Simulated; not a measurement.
# Band structure of Ti₂CBr₂

A single layer of Ti₂CBr₂ with a hexagonal cell, 5.8 Å from its lowest to its highest nuclei; a = 3.320 Å in the plane. The bands below were calculated with the PBE functional (a plane-wave cutoff of 420 eV and 9 × 9 × 1 k-points). Zero is the Fermi level.

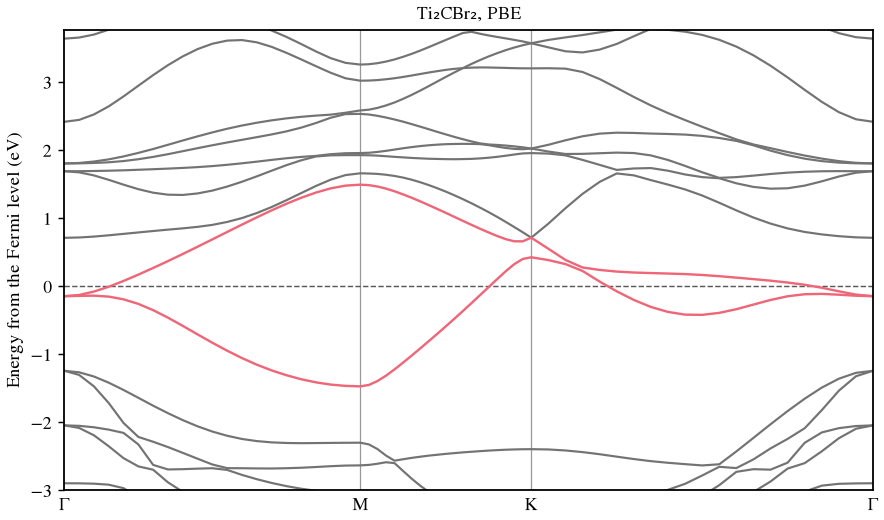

There is no gap: two bands pass through the Fermi level on the path. The lowest of them runs from −1.47 eV at M to 0.42 eV at K. Another, higher up, runs from −0.15 eV at Γ to 1.49 eV at M. Spin–orbit coupling isn't included.

Measured cost: 2.8 s on 4 threads of Intel Xeon Platinum 8375C at 2.90GHz (Ice Lake), shared host (SCF and bands, PBE, Ti2CBr2, 5 atoms, k-mesh 9×9×1, cutoff 420 eV).
